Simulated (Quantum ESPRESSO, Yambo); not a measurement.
# Excitons of RbCl (Fm-3m): kernels and approximations, part 3 of 3

Aim: the absorption spectrum of RbCl (Fm-3m) with electron-hole interaction, and what each part of the kernel does.

Quantum ESPRESSO 7.5 and Yambo 5.3.0; PBE and many-body steps on it, plane waves. Known limits of the many-body steps: not at the basis limit; no spin-orbit coupling; bindings not settled in the k mesh.

So far. Step 9 (Finite momentum (q 3)): The lowest state lies at 6.965 eV.

### 12. Empty states on the mesh, 6×6×6 mesh, 83 bands

This step: Quantum ESPRESSO 7.5; DFT, PBE, plane waves, norm-conserving pseudopotentials.

pw.in reads:

```
&control
  calculation = 'nscf'
  prefix = 'x'
  outdir = 'o'
  pseudo_dir = 'pseudo'
/
&system
  ibrav = 0
  nat = 2
  ntyp = 2
  ecutwfc = 50.0
  nbnd = 83
  force_symmorphic = .true.
/
&electrons
  conv_thr = 1e-9
  electron_maxstep = 80
  diago_full_acc = .true.
  diago_thr_init = 5e-6
/
ATOMIC_SPECIES
  Rb 85.468 Rb.upf
  Cl 35.45 Cl.upf
CELL_PARAMETERS angstrom
  0.0000000000 3.2895000000 3.2895000000
  3.2895000000 0.0000000000 3.2895000000
  3.2895000000 3.2895000000 -0.0000000000
ATOMIC_POSITIONS crystal
  Rb 0.0000000000 0.0000000000 0.0000000000
  Cl 0.5000000000 0.5000000000 0.5000000000
K_POINTS automatic
  6 6 6 0 0 0
```

Launch:

```bash
> OMP_NUM_THREADS=1 mpirun -n 4 pw.x -nk 4 -in pw.in > pw.out
```

The log of the run:

```text
[banner, memory and clock lines left out]
Program PWSCF v.7.5 starts

     Atomic positions and unit cell read from directory:
     o/x.save/

     Message from routine setup:
     using ibrav=0 with symmetry is DISCOURAGED, use correct ibrav instead

     G-vector sticks info

     bravais-lattice index     =            0
     lattice parameter (alat)  =       8.7911  a.u.
     unit-cell volume          =     480.4147 (a.u.)^3
     number of atoms/cell      =            2
     number of atomic types    =            2
     number of electrons       =        16.00
[...]
60.8809  60.9023  60.9023

          k = 0.1179 0.1179-0.1179 (  2836 PWs)   bands (ev):

[...]
59.7038  59.7038  59.8199

          k = 0.2357 0.2357-0.2357 (  2872 PWs)   bands (ev):

[...]
48.3000  50.0807  50.0807  50.5093  50.5093  51.8678  51.9688  51.9688
    52.7618  53.9015  53.9015  54.5192  55.4083  55.4083  57.2216  57.3105
    57.3105  57.8591  57.8592

          k =-0.3536-0.3536 0.3536 (  2884 PWs)   bands (ev):

     [... further k-points ...]

     highest occupied, lowest unoccupied level (ev):     1.0594    6.0622

     XML data file, pseudopotentials, collected wavefunctions
```

Elapsed: 7.5 s, on 4 MPI ranks of Intel Xeon 6975P-C (Granite Rapids), shared host; peak memory 0.3 GiB; 29 s of CPU time.

This step gave:

```
gap                                                           : 5.003 eV
k of the valence top                                          : 0, 0, 0
k of the conduction bottom                                    : 0, 0, 0
least direct gap                                              : 5.003 eV
k points computed                                             : 16
lowest point of the top converged band, above the valence top : 56.3612 eV
```

On this mesh the gap is 5.003 eV.

### 13. Conversion and set-up

This step: Yambo 5.3.0; conversion and set-up on PBE, plane waves, norm-conserving pseudopotentials.

Launch:

```bash
> (cd o/x.save; p2y > p2y.log; mv SAVE ../..); yambo > setup.log
```

The log of the run:

```text
 Yambo, version 5.3.0

 [02] CORE Variables Setup
 =========================

  [02.01] Unit cells
  ==================

  Cell kind             :  FCC
  Atoms in the cell     :  Rb  Cl
  number of Rb atoms    :  1
  number of Cl atoms    :  1

  List of atomic masses
  Mass of Rb    :  85.46800
  Mass of Cl    :  35.45000

  List of atomic coordinates    : [cc]
  Rb1       :  0.000000  0.000000  0.000000  order 1
  Cl1       :  6.216254  6.216254  6.216254  order 2

  Alat factors          :  6.216254  6.216254  6.216254 [a.u.]
  Direct lattice volume :  480.4147 [a.u.]
[...]
Q [ 1]         [rlu]:  0.000000  0.000000  0.000000
 Q [ 2]         [rlu]: -0.12525E-17 -0.12525E-17  0.16667
 Q [ 3]         [rlu]: -0.25050E-17 -0.25050E-17  0.33333
[...]
Q [ 8]         [rlu]:  0.16748E-16  0.16667     -0.33333
 Q [ 9]         [rlu]:  0.25050E-17  0.16667     -0.16667
 Q [10]         [rlu]:  0.13223E-16  0.33333      0.33333
     [... 4 further rows ...]
 Q [15]         [rlu]:  0.166667  0.333333 -0.333333
 Q [16]         [rlu]:  0.166667 -0.500000 -0.333333

  [03.01] X indexes
  =================

   [03.01.01] Sigma indexes
   ========================

 [06] Game Over & Game summary
```

### 14. k mesh (6×6×6)

This step: Bethe-Salpeter equation on PBE with a scissors shift, plane waves, norm-conserving pseudopotentials.

bse11.in reads:

```
optics
bss
bse
em1s
dipoles
rim_cut
RandQpts= 1000000
RandGvec= 1 RL
Chimod= "HARTREE"
BSKmod= "SEX"
BSEmod= "resonant"
BSSmod= "d"
BSENGexx= 30 Ry
BSENGBlk= 4 Ry
% BSEQptR
 1 | 1 |
%
% BSEBands
 6 | 12 |
%
% BEnRange
 0 | 11 | eV
%
% BDmRange
 0.1 | 0.1 | eV
%
BEnSteps= 111
% BLongDir
 1 | 0 | 0 |
%
% BndsRnXs
 1 | 83 |
%
NGsBlkXs= 4 Ry
% LongDrXs
 1 | 1 | 1 |
%
% KfnQP_E
 2.895 | 1.0 | 1.0 |
%
WRbsWF
```

Launch:

```bash
> OMP_NUM_THREADS=1 mpirun -n 4 yambo -F bse11.in -J bse11 -C bse11 > bse11.log
```

The log of the run:

```text
 Yambo, version 5.3.0

 [02] CORE Variables Setup
 =========================

  [... cell, symmetries and grids as in the set-up ...]

  [02.05] Energies & Occupations
  ==============================

  [X] === General ===
  [X] Electronic Temperature                        :  0.000000  0.000000 [eV K]
  [X] Bosonic    Temperature                        :  0.000000  0.000000 [eV K]
  [X] Finite Temperature mode                       : no
  [X] El. density                                   :  0.22475E+24 [cm-3]
[...]
[08.01.04] Independent Particles properties @q1
   ===============================================

   ==========================================================

   [BSE] Exchange components :  1411
   [BSE] Correlation components :    65   385

    [08.01.05.01] Screened interaction header I/O
    =============================================

    [08.01.05.02] Main kernel loop
    ==============================

    [08.01.05.03] Wave-Function Phases
    ==================================

    [BSE] WF phases found       :  67.11310 [o/o]

   [08.01.06] BSE solver(s) @q1
   ============================

   [08.01.07] Diago Solver @q1
   ===========================

 [11] Game Over & Game summary
```

Numbers from this step:

| Quantity | Value |
| --- | --- |
| transitions in the window | 2592 |
| direct gap of the transition levels | 7.898 eV |
| lowest state | 6.867 eV |
| first strong exciton (over a fiftieth of the strongest listed) | 6.867 eV |
| binding of the lowest state below the direct gap | 1.031 eV |
| Coulomb term of one mesh cell | 0.7516 eV |

The binding is 1.4 times the screened Coulomb term of one mesh cell (0.75 eV), so it is not shown settled.

The lowest state lies at 6.867 eV, 1.031 eV under the direct gap.

The ε₂ has structure finer than the step of the table below, so its rows give means over 0.5 eV, whole bins alone (the curve runs from 0 to 11 eV). Peaks (eV: height): BSE 6.90: 6.28, 7.50: 2.24, 8.10: 5.08; no electron-hole interaction 8.60: 1.36, 9.70: 2.60, 10.20: 2.33, 10.60: 3.62.

Field along x; broadening 0.1 eV; transition window only. Limits: finite bands, cutoff and mesh; no spin-orbit coupling; exciton not shown settled in the k mesh. Table of ε₂ by photon energy; means over each step:

```csv
photon energy (eV),BSE,no electron-hole interaction
0.5,0.00481,0.00279
1.0,0.00553,0.00309
1.5,0.00642,0.00344
2.0,0.00756,0.00385
2.5,0.00904,0.00434
3.0,0.0111,0.00494
3.5,0.0139,0.00568
4.0,0.0180,0.00660
4.5,0.0246,0.00778
5.0,0.0362,0.00935
5.5,0.0607,0.0115
6.0,0.135,0.0145
6.5,0.934,0.0193
7.0,3.07,0.0281
7.5,1.51,0.0591
8.0,2.96,0.171
8.5,1.49,0.713
9.0,1.12,0.554
9.5,1.14,1.52
10.0,0.999,2.08
10.5,0.575,2.61
```

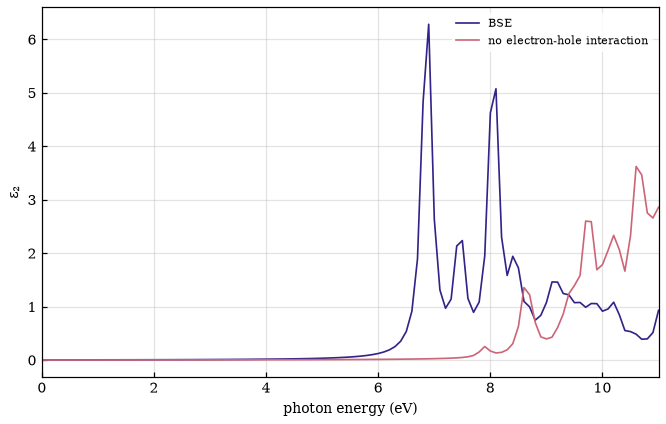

ε₂, plotted against photon energy.

The window of bands is narrower than in the first exciton run, so this row is not like for like with it.

### 15. The runs together

```csv
run,mesh,transitions,broadening (eV),direct gap (eV),lowest state (eV),binding (eV),mesh cell's term (eV),tallest peak (eV),height
excitons,4×4×4,1344,0.1,7.898,6.710,1.188,1.126,7.60,7.24
triplet (no exchange term),4×4×4,960,0.1,7.898,6.618,1.280,1.126,-,-
beyond Tamm-Dancoff,4×4×4,960,0.1,7.898,6.710,1.187,1.126,7.60,6.86
finite momentum (q 2),4×4×4,960,0.1,-,6.847,-,-,7.10,5.03
finite momentum (q 3),4×4×4,960,0.1,-,6.965,-,-,8.40,2.69
RPA with local fields (no direct term),4×4×4,1344,0.1,7.898,-,-,-,11.20,4.10
k mesh (6×6×6),6×6×6,2592,0.1,7.898,6.867,1.031,0.752,6.90,6.28
```

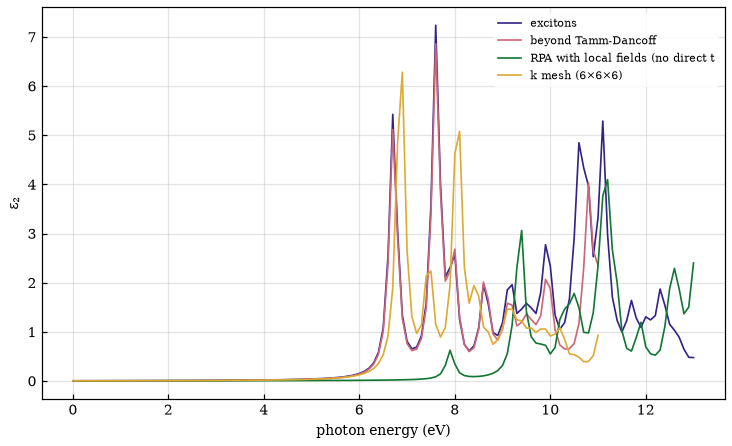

The spectra of the runs.

### 16. Summary of results

| Quantity | Value |
| --- | --- |
| excitons | lowest state 6.710 eV (not settled in the k mesh) |
| triplet (no exchange term) | lowest state 6.618 eV (not settled in the k mesh) |
| beyond Tamm-Dancoff | lowest state 6.710 eV (not settled in the k mesh) |
| finite momentum (q 2) | lowest state 6.847 eV (not settled in the k mesh) |
| finite momentum (q 3) | lowest state 6.965 eV (not settled in the k mesh) |
| RPA with local fields (no direct term) | tallest peak 11.2 eV |
| k mesh (6×6×6) | lowest state 6.867 eV (not settled in the k mesh) |

On the 4×4×4 mesh the lowest exciton lies at 6.710 eV, 1.188 eV below the direct gap; one cell of the mesh carries a screened Coulomb term of 1.13 eV, so this binding is not shown settled. Triplet (no exchange term), against «excitons (4×4×4)»: the lowest state moves by −0.091 eV (keys changed: BSEBands, BSENGexx, BEnSteps, BEnRange and the band window). Triplets are dark. Beyond Tamm-Dancoff, against «excitons (4×4×4)»: the lowest state stays within 0.01 eV (keys changed: BSEBands, BSEmod, BEnSteps, BEnRange and the band window). Finite momentum (q 2), against «excitons (4×4×4)»: the lowest state moves by +0.138 eV (keys changed: BSEBands, BSEQptR, BEnSteps, BEnRange and the band window). Finite momentum (q 3), against «excitons (4×4×4)»: the lowest state moves by +0.256 eV (keys changed: BSEBands, BSEQptR, BEnSteps, BEnRange and the band window). RPA with local fields (no direct term), against «excitons (4×4×4)»: the tallest peak goes from 7.60 eV to 11.20 eV (keys changed: BSKmod, BSSmod and BSHayTrs). k mesh (6×6×6), against «excitons (4×4×4)»: the lowest state moves by +0.157 eV (keys changed: BndsRnXs, NGsBlkXs, BSEBands, BSENGBlk, BEnSteps, BEnRange, the mesh and the band window). A rigid shift treats all transitions alike. In the G0W0 table the openings from the upper filled bands to the empty bands at the same k run from +2.90 to +3.49 eV (median +3.19), where the shift is +2.90 eV, so peaks stand off by such differences. Lines within a few meV of each other can be one level split by numerical noise, or distinct levels. Screening is static and electronic alone, and only transitions inside the band window count. The many-body steps are scalar-relativistic: spin-orbit coupling is not in them.

[Paths, hosts, dates, memory and timing lines, banners, echoed tables and standing remarks are left out of the program output.]

[Logs are printed without paths, hosts, clocks, repeated set-up lines and the standing remarks that a program may print on its own settings, such as how far it seeks lower states.]

[Runs of the session that timed out or met a known fault of the program may be left out.]

[Hosts, paths, dates, database ids (printed as entryN), source tags and the programs' standing remarks are cut or masked in the printed files.]
